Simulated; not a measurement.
## Energy of VCrB2 along an even scaling of the cell

System: VCrB2 (Amm2, 4 atoms in the cell).
Method: Kohn-Sham DFT of a periodic cell, PBEsol, all-electron LAPW, scalar-relativistic, spin-polarised.

The 7 runs differ only in the geometry, by an even scaling of the cell at fixed fractional positions. The structure derives from a Materials Project entry.

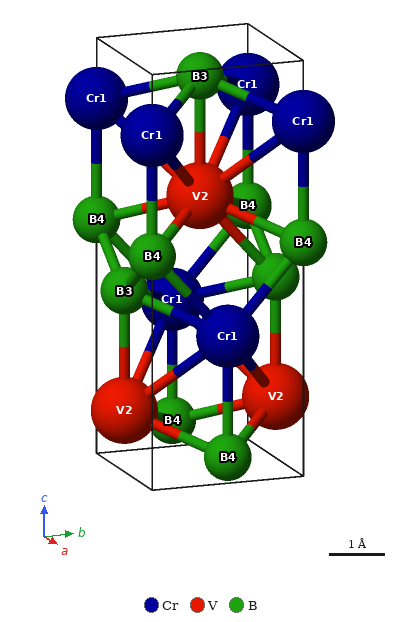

Figure 1. The structure of run 4 (ball-and-stick view of the cell 2 times as large as that of the calculation, set on its symmetry axes, seen slightly off an axis; atoms are numbered from 1 in the order of the input).

### Input of run 4
```yaml
crystal:
  lattice:
    - [2.92808635, 0.0, 0.0]
    - [0.0, 1.48648901, 3.94872825]
    - [0.0, -1.48648901, 3.94872825]
  atoms:
    - { symbol: Cr, position: [0.0, 0.85369861, 0.85369861], spin: 3.0 }
    - { symbol: V, position: [0.5, 0.14780942, 0.14780942], spin: 2.0 }
    - { symbol: B, position: [0.5, 0.43574125, 0.43574125] }
    - { symbol: B, position: [0.0, 0.56275173, 0.56275173] }
kpoints:
  mp_grid: { grid: [9, 10, 10] }
scf:
  occupations: { method: fermi_dirac, width: 0.05 }
hamiltonian:
  xc: pbesol
  pseudopotentials: { kind: all_electron, lapw: { basis_error: 0.001 } }
magnetization:
  spin_polarized: true
output:
  forces: true
  stress: true
  eigenvalues: true
```

Command:
```bash
dft run input.yaml --threads 4 --pin off --max-ram 12288MiB --backend cpu --events-out ev --progress --plain --runs-dir out
```

Lattice vectors (Å) and fractional positions of run 4:
```
   2.928086    0.000000    0.000000
   0.000000    1.486489    3.948728
   0.000000   -1.486489    3.948728
Cr  0.000000  0.853699  0.853699
V   0.500000  0.147809  0.147809
B   0.500000  0.435741  0.435741
B   0.000000  0.562752  0.562752
```

Run 5 differs from it as follows:
```diff
-    - [2.92808635, 0.0, 0.0]
-    - [0.0, 1.48648901, 3.94872825]
-    - [0.0, -1.48648901, 3.94872825]
+    - [2.9474782155, 0.0, 0.0]
+    - [0.0, 1.496333595, 3.9748795303]
+    - [0.0, -1.496333595, 3.9748795303]
```

### Results, with one run withheld

| run | volume per atom (Å³) | free energy per atom, from the lowest run given (meV) | pressure (GPa) |
| --- | --- | --- | --- |
| 1 | 8.078 | 19.39 | 16.44 |
| 2 | 8.250 | 5.86 | 8.91 |
| 3 | 8.422 | 0.00 | 2.12 |
| 4 | 8.594 | 1.07 | −4.01 |
| 5 | 8.765 | ? | ? |
| 6 | 8.937 | 21.38 | −14.56 |
| 7 | 9.109 | 39.46 | −19.07 |

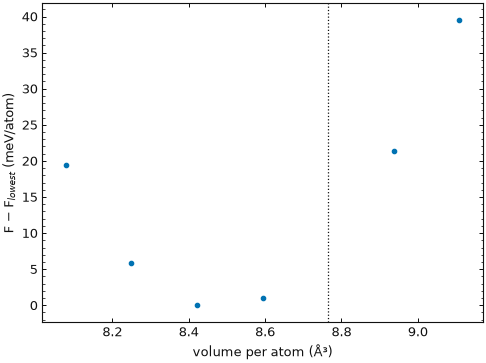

Figure 2. Free energy per atom of the runs given; the dotted line marks run 5.

Estimate the energy of run 5 from the others.

A cubic polynomial in V^(−2/3) (the Birch–Murnaghan form), fitted to the 6 runs given, misses them by at most 0.02 meV per atom. With x = V^(−2/3) − 0.23912 Å⁻², it reads F = 0.21978 − 869.07 x + 3.1676e+05 x² + 26004 x³ (meV per atom). At run 5 it gives 8.38 meV per atom, and the run itself gives 8.40. The slope of the fit gives a pressure −dF/dV of −9.55 GPa there, and the run prints −9.55 GPa. The fit has its minimum at 8.479 Å³ per atom, where V d²F/dV² gives 308 GPa. Cell shape and fractional positions are held, so this is the stiffness under even scaling; the relaxed bulk modulus wasn't computed.

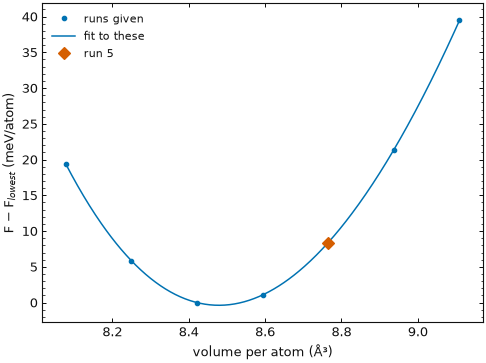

Figure 3. The fit and the withheld run.

### Output, shortened to warnings, some set-up lines, iterations and results (run 5)
```
WARN: the starting moments were not kept: the SCF closed with an absolute magnetisation of 2.9e-6 μB, where they sum to 5 μB in size (2 sites). That is at most 0.1 of that sum. Measured as dr2_m measures the in/out step, that magnetisation stands 8.8e-13 eV from none, at or under the dr2_threshold of 1.0e-7 eV: it is no larger than a step whose dr2_m would equal this threshold. The system may …
Basis set: ecut = 298.4458258480971 eV, 411 PW (Γ), FFT grids on a1, a2−a3, a3, exchange–correlation at level 2
Symmetry: 4 space group operations
k-points: 155 of 900 (time reversal used)
Initial density: superposition of atomic densities (chi_scale 0.1, normalization cell)
[...]
SCF iter   1: F=—  HF=-55720.260494 eV  |F-HF|=—  |Δ(HF+E_count)|=         —  Δρ=1.13e-1 (↑1.13e-1 ↓6.51e-2)  dr2=6.32e0  dr2_m=1.83e0  M=0.698 μB ∫|m|=0.879 μB  β_m=0.30  …
SCF iter   2: F=—  HF=-55721.248353 eV  |F-HF|=—  |Δ(HF+E_count)|=   9.88e-1  Δρ=6.66e-2 (↑6.66e-2 ↓4.92e-2)  dr2=7.78e-1  dr2_m=1.00e0  M=0.561 μB ∫|m|=0.705 μB  β_m=0.44  …
SCF iter   3: F=—  HF=-55721.060286 eV  |F-HF|=—  |Δ(HF+E_count)|=   1.88e-1  Δρ=4.38e-2 (↑4.38e-2 ↓2.46e-2)  dr2=1.35e0  dr2_m=2.46e-1  M=0.298 μB ∫|m|=0.404 μB  β_m=0.47  …
SCF iter   4: F=—  HF=-55721.115260 eV  |F-HF|=—  |Δ(HF+E_count)|=   5.50e-2  Δρ=7.49e-3 (↑7.49e-3 ↓4.26e-3)  dr2=6.55e-2  dr2_m=3.35e-3  M=0.079 μB ∫|m|=0.139 μB  β_m=0.44  …
SCF iter   5: F=—  HF=-55721.092385 eV  |F-HF|=—  |Δ(HF+E_count)|=         —  Δρ=3.60e-3 (↑3.60e-3 ↓2.34e-3)  dr2=1.84e-2  dr2_m=9.10e-4  M=0.034 μB ∫|m|=0.086 μB  β_m=0.72  …
SCF iter   6: F=—  HF=-55721.094773 eV  |F-HF|=—  |Δ(HF+E_count)|=   2.39e-3  Δρ=9.20e-4 (↑9.20e-4 ↓8.05e-4)  dr2=5.49e-4  dr2_m=1.49e-4  M=-0.002 μB ∫|m|=0.015 μB  β_m=0.72  …
SCF iter   7: F=—  HF=-55721.095047 eV  |F-HF|=—  |Δ(HF+E_count)|=   2.74e-4  Δρ=5.15e-4 (↑3.86e-4 ↓5.15e-4)  dr2=2.85e-4  dr2_m=2.23e-5  M=-0.005 μB ∫|m|=0.008 μB  β_m=0.86  …
SCF iter   8: F=—  HF=-55721.095214 eV  |F-HF|=—  |Δ(HF+E_count)|=   1.68e-4  Δρ=5.06e-5 (↑3.60e-5 ↓5.06e-5)  dr2=2.05e-6  dr2_m=9.98e-8  M=0.000 μB ∫|m|=0.001 μB  β_m=0.87  …
SCF iter   9: F=—  HF=-55721.095213 eV  |F-HF|=—  |Δ(HF+E_count)|=   1.11e-6  Δρ=2.09e-5 (↑2.09e-5 ↓1.27e-5)  dr2=4.76e-7  dr2_m=2.05e-8  M=0.000 μB ∫|m|=0.000 μB  β_m=0.93  …
SCF iter  10: F=—  HF=-55721.095213 eV  |F-HF|=—  |Δ(HF+E_count)|=   9.64e-8  Δρ=4.23e-6 (↑4.23e-6 ↓2.58e-6)  dr2=2.31e-8  dr2_m=4.44e-10  M=0.000 μB ∫|m|=0.000 μB  β_m=0.96  …
SCF iter  11: F=—  HF=-55721.095213 eV  |F-HF|=—  |Δ(HF+E_count)|=   7.44e-9  Δρ=8.37e-7 (↑7.00e-7 ↓8.37e-7)  dr2=6.38e-10  dr2_m=2.38e-11  M=-0.000 μB ∫|m|=0.000 μB  …
SCF iter  12: F=-55721.095213 eV  HF=-55721.095213 eV  |F-HF|=8.08e-9  |Δ(HF+E_count)|=   1.11e-9  Δρ=1.07e-6 (↑1.01e-6 ↓1.07e-6)  dr2=2.79e-9  dr2_m=1.84e-12  M=-0.000 μB …
SCF 1 converged in 12 iterations: F = -55721.095213 eV  dr2 = 2.79e-9
WARN: the starting moments were not kept: the SCF closed with an absolute magnetisation of 2.9e-6 μB, where they sum to 5 μB in size (2 sites). That is at most 0.1 of that sum. Measured as dr2_m measures the in/out step, that magnetisation stands 8.8e-13 eV from none, at or under the dr2_threshold …
SCF converged after 12 iterations
Magnetization: -0.0000 μB (18.5000 up, 18.5000 down)
Absolute magnetization: 0.0000 μB (∫|ρ↑−ρ↓|)
Spin contamination: 0.0000 ħ² per cell (⟨S²⟩ above its minimum at these occupations)
Per-site moments (μB) at R_I (Å): [(-1.551014833012232e-6, 1.2708489250468398), (4.075055137775507e-8, 1.2708489250468398), (4.370940187570227e-7, 0.8932253961913866), (1.7747246161547992e-7, 0.8932253961913866)]
Free energy (F): -55721.095213 eV
Harris-Foulkes:  -55721.095213 eV  (|F-HF|=8.08e-9)
Internal energy: -55721.075701 eV  (E = F + TS)
E sigma→0 (E₀):  -55721.085457 eV
Entropy (-TS):   -0.019513 eV (-4.878 meV/atom)
Fermi energy:    17.814495 eV
--- Per-component energies (eV) ---
  E_band       = -862.489915
  E_kinetic    = 56307.561284
  E_xc         = -2724.775619
  E_electrostatic = -109303.861366  (all electrons and nuclei)
  E_smearing   = -0.019513  (= −TS)
  E_closure    = 0.000000  (closes the sum)
[...]
```

The program warns: some starting moments were not kept.

Time and hardware: 7 timed runs behind this (PBEsol single point; inputs of 4 atoms) took 61 to 72 s of wall time each (median 68 s), on 4 threads of Arm Neoverse V2. The hosts were shared, so the times are rough. The program was a development build.
